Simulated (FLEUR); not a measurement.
# EuHCl: parallel and opposed starts, part 2 of 4

A self-consistent run ends on one state, which hangs on the start. Several orders of EuHCl are started in FLEUR and their energies compared.

FLEUR MaX-R8.1; PBE with U = 6 eV on Eu f; all-electron FLAPW, Dirac cores, scalar-relativistic bands.

So far, largest spin moment in the muffin-tin sphere (μB): step 2 (order 1, typed as ferro ++) 6.95.

### 3. Start 2: antiferro +-

Another pattern of signs weighs the neighbour shells otherwise.

Input file inp.xml:

```
<?xml version="1.0" encoding="UTF-8" standalone="no"?>
<fleurInput fleurInputVersion="0.39">
   <comment>
      EuHCl
   </comment>
   <calculationSetup>
      <cutoffs Kmax="3.6" Gmax="10.8" GmaxXC="10.8" numbands="0"/>
      <scfLoop itmax="130" minDistance="0.0001" maxIterBroyd="15" imix="Anderson" alpha="0.05" precondParam="0.0" spinf="2.0" sdNocoIR="T"/>
      <coreElectrons ctail="T" frcor="F" kcrel="0" coretail_lmax="0"/>
      <xcFunctional name="pbe" relativisticCorrections="F"/>
      <magnetism jspins="2"/>
      <soc l_soc="F" theta="0.0" phi="0.0" spav="F"/>
      <expertModes spex="0" secvar="F"/>
      <geometryOptimization l_f="F" forcealpha="1.0" forcemix="BFGS" epsdisp="0.00001" epsforce="0.00001"/>
      <ldaU l_linMix="F" mixParam="0.05" spinf="1.0"/>
   </calculationSetup>
   <cell>
      <bzIntegration valenceElectrons="50.0" mode="hist" fermiSmearingEnergy="0.00293995">
         <kPointListSelection listName="default-1"/>
         <xi:include xmlns:xi="http://www.w3.org/2001/XInclude" href="kpts.xml"> </xi:include>
      </bzIntegration>
      <xi:include xmlns:xi="http://www.w3.org/2001/XInclude" href="sym.xml"> </xi:include>
      <bulkLattice scale="1.0">
         <bravaisMatrix>
            <row-1>    7.5947650562788231     0.0000000000000000     0.0000000000000000</row-1>
            <row-2>    0.0000000000000000     7.5947650562788231     0.0000000000000000</row-2>
            <row-3>    0.0000000000000000     0.0000000000000000    13.0957792722781985</row-3>
         </bravaisMatrix>
      </bulkLattice>
   </cell>
   <atomSpecies>
      <species name="Europium (7.001" element="Eu" atomicNumber="63">
         <mtSphere radius="2.8" gridPoints="925" logIncrement="0.014"/>
         <atomicCutoffs lmax="10" lnonsphr="8"/>
         <electronConfig flipSpins="F">
            <coreConfig>(1s1/2) (2s1/2) (2p1/2) (2p3/2) (3s1/2) (3p1/2) (3p3/2) (4s1/2) (3d3/2) (3d5/2) (4p1/2) (4p3/2) (4d3/2) (4d5/2)</coreConfig>
            <valenceConfig>(5s1/2) (5p1/2) (5p3/2) (6s1/2) (4f5/2) (4f7/2)</valenceConfig>
            <stateOccupation state="(4f5/2)" spinUp="3.0" spinDown="0.0"/>
            <stateOccupation state="(4f7/2)" spinUp="4.0" spinDown="0.0"/>
         </electronConfig>
         <energyParameters s="6" p="6" d="5" f="4"/>
         <ldaU l="3" U="6.0" J="0.0" l_amf="F"/>
         <lo type="SCLO" l="0" n="5" eDeriv="0"/>
         <lo type="SCLO" l="1" n="5" eDeriv="0"/>
      </species>
      <species name="Europium (-7.001" element="Eu" atomicNumber="63">
         <mtSphere radius="2.8" gridPoints="925" logIncrement="0.014"/>
         <atomicCutoffs lmax="10" lnonsphr="8"/>
         <electronConfig flipSpins="F">
            <coreConfig>(1s1/2) (2s1/2) (2p1/2) (2p3/2) (3s1/2) (3p1/2) (3p3/2) (4s1/2) (3d3/2) (3d5/2) (4p1/2) (4p3/2) (4d3/2) (4d5/2)</coreConfig>
            <valenceConfig>(5s1/2) (5p1/2) (5p3/2) (6s1/2) (4f5/2) (4f7/2)</valenceConfig>
            <stateOccupation state="(4f5/2)" spinUp="0.0" spinDown="3.0"/>
            <stateOccupation state="(4f7/2)" spinUp="0.0" spinDown="4.0"/>
         </electronConfig>
         <energyParameters s="6" p="6" d="5" f="4"/>
         <ldaU l="3" U="6.0" J="0.0" l_amf="F"/>
         <lo type="SCLO" l="0" n="5" eDeriv="0"/>
         <lo type="SCLO" l="1" n="5" eDeriv="0"/>
      </species>
      <species name="Hydrogen (H)" element="H" atomicNumber="1">
         <mtSphere radius="1.37" gridPoints="453" logIncrement="0.019"/>
         <atomicCutoffs lmax="6" lnonsphr="4"/>
         <electronConfig flipSpins="F">
            <coreConfig></coreConfig>
            <valenceConfig>(1s1/2)</valenceConfig>
            <stateOccupation state="(1s1/2)" spinUp="0.500000" spinDown="0.500000"/>
         </electronConfig>
         <energyParameters s="1" p="2" d="3" f="4"/>
      </species>
      <species name="Chlorine (Cl)" element="Cl" atomicNumber="17">
         <mtSphere radius="2.77" gridPoints="915" logIncrement="0.013"/>
         <atomicCutoffs lmax="10" lnonsphr="8"/>
         <electronConfig flipSpins="F">
            <coreConfig>(1s1/2) (2s1/2) (2p1/2) (2p3/2)</coreConfig>
            <valenceConfig>(3s1/2) (3p1/2) (3p3/2)</valenceConfig>
            <stateOccupation state="(3p1/2)" spinUp="0.833333" spinDown="0.833333"/>
            <stateOccupation state="(3p3/2)" spinUp="1.666667" spinDown="1.666667"/>
         </electronConfig>
         <energyParameters s="3" p="3" d="3" f="4"/>
      </species>
   </atomSpecies>
   <atomGroups>
      <atomGroup species="Europium (7.001">
         <relPos label="                   1">.0000000000 1.000/2.000 -.2014565000</relPos>
         <force calculate="T" relaxXYZ="TTT"/>
      </atomGroup>
      <atomGroup species="Europium (-7.001">
         <relPos label="                   2">1.000/2.000 .0000000000 .2014565000</relPos>
         <force calculate="T" relaxXYZ="TTT"/>
      </atomGroup>
      <atomGroup species="Hydrogen (H)">
         <relPos label="                   3">.0000000000 .0000000000 .0000000000</relPos>
         <relPos label="                   4">1.000/2.000 1.000/2.000 .0000000000</relPos>
         <force calculate="T" relaxXYZ="TTT"/>
      </atomGroup>
      <atomGroup species="Chlorine (Cl)">
         <relPos label="                   5">.0000000000 1.000/2.000 .3505512700</relPos>
         <force calculate="T" relaxXYZ="TTT"/>
      </atomGroup>
      <atomGroup species="Chlorine (Cl)">
         <relPos label="                   6">1.000/2.000 .0000000000 -.3505512700</relPos>
         <force calculate="T" relaxXYZ="TTT"/>
      </atomGroup>
   </atomGroups>
   <output dos="F" band="F" slice="F">
      <bandDOS minEnergy="-.5*Htr" maxEnergy="0.5*Htr" sigma="0.015" storeEVData="T"/>
      <plotting iplot="0" polar="F">
         <plot TwoD="T" vec1="  1.0  0.0  0.0" vec2="  0.0  1.0  0.0" vec3="  0.0  0.0  1.0" zero="  0.0  0.0  0.0" file="plot"/>
      </plotting>
      <moessbauerParams electricFieldGradient="F" isomerShift="F" coreHyperfine="F" valenceHyperfine="F"/>
   </output>
</fleurInput>
```

Input file crystal.txt:

```
EuHCl
&input film=F cartesian=F /
4.01897659000  0.00000000000  0.00000000000
0.00000000000  4.01897659000  0.00000000000
0.00000000000  0.00000000000  6.92998795000
1.8897261246
1.0 1.0 1.0

6
63 0.00000000000  0.50000000000  0.79854350000 : 7.001
63 0.50000000000  0.00000000000  0.20145650000 : -7.001
1 0.00000000000  0.00000000000  0.00000000000
1 0.50000000000  0.50000000000  0.00000000000
17 0.00000000000  0.50000000000  0.35055127000
17 0.50000000000  0.00000000000  0.64944873000

&kpt div1=6 div2=6 div3=6 gamma=T /
```

The run is started by

```console
> OMP_NUM_THREADS=1 inpgen -f crystal.txt > inpgen.log  # inp.xml is then edited as shown
> OMP_NUM_THREADS=1 mpirun -n 4 fleur_MPI > fleur.log
```

What it wrote:

```text
[banner, memory and clock lines left out]
Welcome to FLEUR        (www.flapw.de)
      MaX-Release 8.1          (www.max-centre.eu)

 ========== k-point set info ==========
 Selected k-point list: default-1
 k-point list type: mesh
 6 x 6 x 6
 Number of k points: 40

 ------------Calculation Setup---------------------------
 Number of PE/node        :            4
 Number of OMP-threads    :            1
 k-points in parallel     :            4
 pe's per k-point         :            1
 No of k-point loops      :           10
 Eigenvalue solver        :       lapack
 Number of basis functions:          647
 Approximate size of matrices (H+S) per k-point:         0.012 GB
Nuclear radius smaller than smallest radial mesh point for atom type 3 -- skipping its core isomer shift
 Iteration:     1   Distance:       7.86471356 me/bohr^3
Nuclear radius smaller than smallest radial mesh point for atom type 3 -- skipping its core isomer shift
 Iteration:     2   Distance:       7.17216135 me/bohr^3
Nuclear radius smaller than smallest radial mesh point for atom type 3 -- skipping its core isomer shift
 Iteration:     3   Distance:       3.38468181 me/bohr^3
Nuclear radius smaller than smallest radial mesh point for atom type 3 -- skipping its core isomer shift
 Iteration:     4   Distance:       2.18229390 me/bohr^3
Nuclear radius smaller than smallest radial mesh point for atom type 3 -- skipping its core isomer shift
 Iteration:     5   Distance:       1.06195471 me/bohr^3
Nuclear radius smaller than smallest radial mesh point for atom type 3 -- skipping its core isomer shift
 Iteration:     6   Distance:       0.47290906 me/bohr^3
Nuclear radius smaller than smallest radial mesh point for atom type 3 -- skipping its core isomer shift
 Iteration:     7   Distance:       0.33627524 me/bohr^3
Nuclear radius smaller than smallest radial mesh point for atom type 3 -- skipping its core isomer shift
 Iteration:     8   Distance:       0.08052413 me/bohr^3
Nuclear radius smaller than smallest radial mesh point for atom type 3 -- skipping its core isomer shift
 Iteration:     9   Distance:       0.04989902 me/bohr^3
Nuclear radius smaller than smallest radial mesh point for atom type 3 -- skipping its core isomer shift
 Iteration:    10   Distance:       0.01847325 me/bohr^3
Nuclear radius smaller than smallest radial mesh point for atom type 3 -- skipping its core isomer shift
 Iteration:    11   Distance:       0.01101631 me/bohr^3
Nuclear radius smaller than smallest radial mesh point for atom type 3 -- skipping its core isomer shift
 Iteration:    12   Distance:       0.00861426 me/bohr^3
Nuclear radius smaller than smallest radial mesh point for atom type 3 -- skipping its core isomer shift
 Iteration:    13   Distance:       0.00182967 me/bohr^3
Nuclear radius smaller than smallest radial mesh point for atom type 3 -- skipping its core isomer shift
 Iteration:    14   Distance:       0.00143089 me/bohr^3
Nuclear radius smaller than smallest radial mesh point for atom type 3 -- skipping its core isomer shift
 Iteration:    15   Distance:       0.00075713 me/bohr^3
Nuclear radius smaller than smallest radial mesh point for atom type 3 -- skipping its core isomer shift
 Iteration:    16   Distance:       0.00069271 me/bohr^3
Nuclear radius smaller than smallest radial mesh point for atom type 3 -- skipping its core isomer shift
 Iteration:    17   Distance:       0.00026280 me/bohr^3
Nuclear radius smaller than smallest radial mesh point for atom type 3 -- skipping its core isomer shift
 Iteration:    18   Distance:       0.00013295 me/bohr^3
Nuclear radius smaller than smallest radial mesh point for atom type 3 -- skipping its core isomer shift
 Iteration:    19   Distance:       0.00004833 me/bohr^3

 ********************************************************************
 Run finished successfully
 Stop message:
   all done
 ********************************************************************

--- out.xml (last complete iteration) ---
<iteration numberForCurrentRun="   19" overallNumber="   19">
         [... left out ...]
         <bandgap value="2.5054139196" units="eV"/>
         <sumValenceSingleParticleEnergies value="-7.5634654738" units="Htr"/>
         <FermiEnergy value="0.1892988262" units="Htr"/>
         <valenceDensity>
            <mtCharges spin="1">
               <mtCharge atomType="1" total="11.0482715" s="1.0371918" p="2.9325982" d="0.1729729" f="6.9023218"/>
               <mtCharge atomType="2" total="4.0909142" s="1.0294736" p="2.9038296" d="0.1358436" f="0.0185916"/>
               <mtCharge atomType="3" total="0.3840219" s="0.3802174" p="0.0031888" d="0.0005330" f="0.0000736"/>
               <mtCharge atomType="4" total="3.4626975" s="0.9550240" p="2.4834316" d="0.0181027" f="0.0043515"/>
               <mtCharge atomType="5" total="3.4552718" s="0.9542465" p="2.4687826" d="0.0239319" f="0.0057033"/>
            </mtCharges>
            <mtCharges spin="2">
               <mtCharge atomType="1" total="4.0909142" s="1.0294736" p="2.9038296" d="0.1358436" f="0.0185916"/>
               <mtCharge atomType="2" total="11.0482715" s="1.0371918" p="2.9325982" d="0.1729729" f="6.9023218"/>
               <mtCharge atomType="3" total="0.3840219" s="0.3802174" p="0.0031888" d="0.0005330" f="0.0000736"/>
               <mtCharge atomType="4" total="3.4552718" s="0.9542465" p="2.4687826" d="0.0239319" f="0.0057033"/>
               <mtCharge atomType="5" total="3.4626975" s="0.9550240" p="2.4834316" d="0.0181027" f="0.0043515"/>
            </mtCharges>
            <spinDependentCharge spin="1" total="25.0000000" interstitial="2.1748011" mtSpheres="22.8251989"/>
            <spinDependentCharge spin="2" total="25.0000000" interstitial="2.1748011" mtSpheres="22.8251989"/>
            <totalCharge value="50.0000000000"/>
         </valenceDensity>
         [... left out ...]
         <magneticMomentsInMTSpheres units="muBohr">
            <globalMagMoment atomType="1" vec="0.00000   0.00000   6.95736"/>
            <localMagMoment atomType="1" vec="0.00000   0.00000   6.95736"/>
            <globalMagMoment atomType="2" vec="0.00000   0.00000  -6.95736"/>
            <localMagMoment atomType="2" vec="0.00000   0.00000  -6.95736"/>
            <globalMagMoment atomType="3" vec="0.00000   0.00000   0.00000"/>
            <localMagMoment atomType="3" vec="0.00000   0.00000   0.00000"/>
            <globalMagMoment atomType="4" vec="0.00000   0.00000   0.00743"/>
            <localMagMoment atomType="4" vec="0.00000   0.00000   0.00743"/>
            <globalMagMoment atomType="5" vec="0.00000   0.00000  -0.00743"/>
            <localMagMoment atomType="5" vec="0.00000   0.00000  -0.00743"/>
         </magneticMomentsInMTSpheres>
         [... left out ...]
         <totalEnergy value="   -22629.4525408282" units="Htr">
            <sumOfEigenvalues value="   -13870.7872550446">
               <coreElectrons value="-13863.2237895708"/>
               <valenceElectrons value="-7.5634654738"/>
            </sumOfEigenvalues>
            <densityCoulombPotentialIntegral value="-37689.9767942035"/>
            <densityEffectivePotentialIntegral value="-38401.1534583357"/>
            <chargeDenXCDenIntegral value="-544.7459605107"/>
            <FockExchangeEnergyValence value="0.0000000000"/>
            <FockExchangeEnergyCore value="0.0000000000"/>
         [... left out ...]
            <dftUCorrection value="-1.5007178268"/>
            <tkbTimesEntropy value="0.0000000000"/>
            <freeEnergy value="-22629.4525408282"/>
            <extrapolationTo0K value="-22629.4525408282"/>
         </totalEnergy>
         [... left out ...]
         <ldaUDensityMatrixConvergence>
            <distance spin="1" distance="0.000000"/>
            <distance spin="2" distance="0.000000"/>
         </ldaUDensityMatrixConvergence>
         <densityConvergence units="me/bohr^3">
            <chargeDensity spin="1" distance="0.0000337105"/>
            <chargeDensity spin="2" distance="0.0000337105"/>
            <overallChargeDensity distance="0.0000470131"/>
            <spinDensity distance="0.0000483255"/>
         </densityConvergence>
      </iteration>
```

Run time: 1.9 min. Hardware: 4 MPI ranks of Intel Xeon Platinum 8488C (Sapphire Rapids), shared host; peak memory 0.51 GiB.

Spin moment in the muffin-tin sphere by atom:

```
atom  spin moment in the muffin-tin sphere (μB)
 Eu1                                       6.96
 Eu2                                      -6.96
  H3                                       0.00
  H4                                       0.00
 Cl5                                       0.01
 Cl6                                      -0.01
```

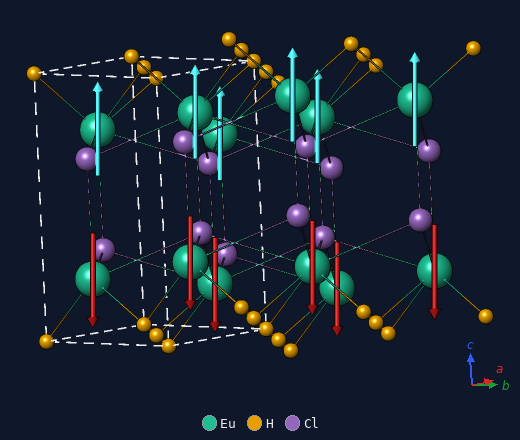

Spin moment in the muffin-tin sphere as arrows, the longest 6.96 μB. Up and down stand for the sign. Arrows give size and sign along the axis of quantisation, drawn up and down the page. The two directions have two colours. 2×2×1 cells are drawn. Some periodic images of atoms are drawn too.

This step gave:

```yaml
free_energy: -615778.7736 eV
program_s_band_gap_on_this_mesh_in_a_metal_only_a_level_spacing: 2.505 eV
magnetization: 0 μB
final_state: antiferromagnetic
```

It lies 1.10 meV a seeded atom under the first start, and its largest moment is 6.96 μB against 6.95 μB.

(Part 2 of 4 ends here.)

[Logs and program files are shortened in this print: banners, set-up blocks, solver, clock and traceback lines can be left out without a mark of their own.]

[Logs are printed without paths, hosts, clocks, repeated set-up lines and the standing remarks that a program may print on its own settings, such as how far it seeks lower states.]

[Hosts, paths, dates, database ids (printed as entryN), source tags and the programs' standing remarks are cut or masked in the printed files.]

[Where a cell is said to come from a database of computed structures, the database is the Materials Project.]
